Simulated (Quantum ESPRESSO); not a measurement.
# KF (Carobbiite): the LO frequency by hand

Wanted: the LO mode of KF (Carobbiite) from the TO mode and the field response.

Program: Quantum ESPRESSO 7.5. Level of theory: DFT LDA, scalar-relativistic, plane waves, PseudoDojo norm-conserving pseudopotentials. Results are calculated unless marked as measured.

## 1. The relaxed structure

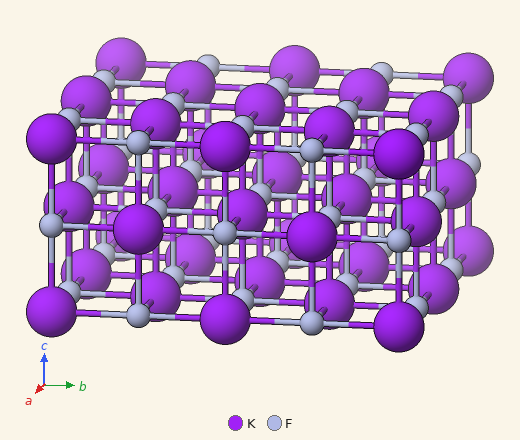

The starting structure, seen slightly off an axis (potassium purple, fluorine light blue). 2×2×1 cells are drawn. This picture shows the conventional cell, with its axes. Some periodic images of atoms are drawn too.

As a file:

```cif
data_structure
_symmetry_space_group_name_H-M 'Fm-3m'
_symmetry_Int_Tables_number 225
_cell_length_a 5.1583
_cell_length_b 5.1583
_cell_length_c 5.1583
_cell_angle_alpha 90.000
_cell_angle_beta 90.000
_cell_angle_gamma 90.000
_cell_volume 137.26
loop_
_atom_site_label
_atom_site_type_symbol
_atom_site_symmetry_multiplicity
_atom_site_Wyckoff_symbol
_atom_site_fract_x
_atom_site_fract_y
_atom_site_fract_z
_atom_site_occupancy
K1 K 4 a 0.00000 0.00000 0.00000 1
F1 F 4 b 0.50000 0.00000 0.00000 1
```

This is the cell after its relaxation at this level of theory, not the database cell from which that began.

## 2. What the response run gave

A linear-response run on the relaxed cell, with the response to an electric field; only its zone-centre results are used. Cutoff 84 Ry, k mesh 6×6×6.

The log of the run:

```text
[banners, grids, parts of the stress and lines that vanish by symmetry left out]
Program PHONON v.7.5
     Reading xml data from directory:

[...]
Exchange-correlation= PW
                           (   1   4   0   0   0   0   0)
[...]
kinetic-energy cut-off    =      84.0000  Ry
     charge density cut-off    =     336.0000  Ry
     convergence threshold     =      1.0E-18
[...]
Exchange-correlation= PW
                           (   1   4   0   0   0   0   0)
[...]
q = (   0.0000000   0.0000000   0.0000000 )
     49 Sym.Ops. (with q -> -q+G )
     G cutoff =  404.3595  (  24045 G-vectors)     FFT grid: ( 45, 45, 45)
     number of k points=    16
[...]
Mode symmetry, O_h (m-3m)  point group:
[...]
Dielectric constant
[...]
End of electric fields calculation
          Dielectric constant in cartesian axis
          (       2.095076500      -0.000000000      -0.000000000 )
          (      -0.000000000       2.095076500      -0.000000000 )
          (      -0.000000000      -0.000000000       2.095076500 )
          Effective charges (d Force / dE) in cartesian axis without acoustic sum rule applied (asr)
           atom    1  K     Mean Z*:        1.15058
      Ex  (        1.15058        0.00000       -0.00000 )
      Ey  (        0.00000        1.15058        0.00000 )
      Ez  (        0.00000       -0.00000        1.15058 )
           atom    2  F     Mean Z*:       -1.15057
      Ex  (       -1.15057       -0.00000       -0.00000 )
      Ey  (       -0.00000       -1.15057       -0.00000 )
      Ez  (       -0.00000       -0.00000       -1.15057 )
          Effective charges Sum: Mean:        0.00001
[...]
Effective charges (d Force / dE) in cartesian axis with asr applied:
           atom    1  K     Mean Z*:        1.15058
[...]
atom    2  F     Mean Z*:       -1.15058
[...]
Representation #   1 modes #   1   2   3
[...]
End of self-consistent calculation
     Convergence has been achieved
     Representation #   2 modes #   4   5   6
[...]
End of self-consistent calculation
     Convergence has been achieved
[...]
Dielectric constant in cartesian axis
          (       2.095076500      -0.000000000      -0.000000000 )
          (      -0.000000000       2.095076500      -0.000000000 )
          (      -0.000000000      -0.000000000       2.095076500 )
          Effective charges (d Force / dE) in cartesian axis without acoustic sum rule applied (asr)
           atom    1  K     Mean Z*:        1.15058
      Ex  (        1.15058        0.00000       -0.00000 )
      Ey  (        0.00000        1.15058        0.00000 )
      Ez  (        0.00000       -0.00000        1.15058 )
           atom    2  F     Mean Z*:       -1.15057
      Ex  (       -1.15057       -0.00000       -0.00000 )
      Ey  (       -0.00000       -1.15057       -0.00000 )
      Ez  (       -0.00000       -0.00000       -1.15057 )
          Effective charges Sum: Mean:        0.00001
[...]
Effective charges (d Force / dE) in cartesian axis with asr applied:
           atom    1  K     Mean Z*:        1.15058
[...]
atom    2  F     Mean Z*:       -1.15058
[...]
q = (    0.000000000   0.000000000   0.000000000 )
[...]
freq (    1) =      -0.104485 [THz] =      -3.485256 [cm-1]
     freq (    2) =      -0.104485 [THz] =      -3.485256 [cm-1]
     freq (    3) =      -0.104485 [THz] =      -3.485256 [cm-1]
     freq (    4) =       6.323947 [THz] =     210.944170 [cm-1]
     freq (    5) =       6.323947 [THz] =     210.944170 [cm-1]
     freq (    6) =       6.323947 [THz] =     210.944170 [cm-1]
[...]
Mode symmetry, O_h (m-3m)  point group:
     freq (   1-   3) =         -3.5  [cm-1]   --> T_1u G_15  G_4- I
     freq (   4-   6) =        210.9  [cm-1]   --> T_1u G_15  G_4- I

   JOB DONE.
```

```
                       quantity   value
             cell volume Ω (Å³)  34.314
                  mass of K (u)  39.098
                  mass of F (u)  18.998
      Born charge of K, raw (e)   1.151
      Born charge of F, raw (e)  -1.151
                             ε∞   2.095
ω(TO) after the sum rule (cm⁻¹)   211.0
```

## 3. The calculation

The charges must sum to zero over the cell; taking off their mean, 0.000 e, leaves Z* = 1.151 e on K. In the polar mode K moves against F, so the reduced mass is μ = 39.10 × 19.00 / 58.10 = 12.786 u.

A longitudinal wave builds up a field that adds to the restoring force: ω(LO)² = ω(TO)² + 4π Z*² / (μ Ω ε∞), in Hartree atomic units. With μ = 23307 electron masses and Ω = 231.56 bohr³ the second term is 1.4713e-06 Ha², or 70872 cm⁻² (1 Ha = 219474.6 cm⁻¹).

So ω(LO) = √(44508 + 70872) = 339.7 cm⁻¹, and by the Lyddane-Sachs-Teller relation ε₀ = ε∞ (ω(LO)/ω(TO))² = 5.43.

## 4. Check against the program

The analysis program adds the same non-analytic term to the full matrix, here for q along (1 0 0).

The log of the run:

```text
[banner, memory and clock lines left out]
Program DYNMAT v.7.5

     Reading Dynamical Matrix from file g.dyn
     ...Force constants read
     ...epsilon and Z* read

     Polarizability (A^3 units)
     multiply by 0.732587 for Clausius-Mossotti correction
         2.990234   -0.000000   -0.000000
        -0.000000    2.990234   -0.000000
        -0.000000   -0.000000    2.990234

     IR activities are in (D/A)^2/amu units

# mode   [cm-1]    [THz]      IR
    1     -0.00   -0.0000    0.0000
    2     -0.00   -0.0000    0.0000
    3      0.00    0.0000    0.0000
    4    210.97    6.3248    2.3888
    5    210.97    6.3248    2.3888
    6    339.68   10.1832    2.3888
```

ε₀ comes from the program's run without a direction of q.

```
    quantity  by hand  program
ω(LO) (cm⁻¹)    339.7    339.7
          ε₀     5.43     5.43
```

## 5. Outcome

* TO mode: 211.0 cm⁻¹
* LO mode: 339.7 cm⁻¹
* static dielectric constant: 5.431

What this shows: The LO mode of KF (Carobbiite) lies at 340 cm⁻¹, 129 cm⁻¹ above the TO mode; the formula meets the program within 0.1 cm⁻¹, as it must for a cubic crystal with one polar mode. ω(LO)² − ω(TO)² goes with Z*²/ε∞: an error of 5 % in ε∞ would move the LO mode by 5.0 cm⁻¹, and semilocal functionals tend to overestimate ε∞. These are harmonic values at zero temperature, at the volume of this functional, for the structure held cubic; stability elsewhere in the zone is no part of this calculation.

Wall times in the study that this comes from, which may hold more runs than are used here (LDA, KF, 2 atoms, k-mesh 6×6×6, cutoff 84 Ry), on shared hosts:

| program | run | hardware | runs | wall time |
| --- | --- | --- | --- | --- |
| Quantum ESPRESSO's pw.x | SCF | 4 MPI ranks of Intel Xeon at 2.50GHz (Skylake/Cascade Lake) | 1 | 22 s |
| Quantum ESPRESSO's ph.x | phonons by linear response | 4 MPI ranks of Intel Xeon at 2.50GHz (Skylake/Cascade Lake) | 1 | 4.9 min |
| Quantum ESPRESSO's dynmat.x | zone-centre modes, IR and Raman | 1 thread of Intel Xeon at 2.50GHz (Skylake/Cascade Lake) | 2 | 0.99 to 1.1 s each |

Each time is that of one step. Some steps read the files of earlier runs, which need not all be listed here.

[Host names and launcher messages were left out of these logs when they were recorded.]

[Logs are printed without paths, hosts, clocks, repeated set-up lines and the standing remarks that a program may print on its own settings, such as how far it seeks lower states.]

[Hosts, paths, dates, database ids (printed as entryN), source tags and the programs' standing remarks are cut or masked in the printed files.]
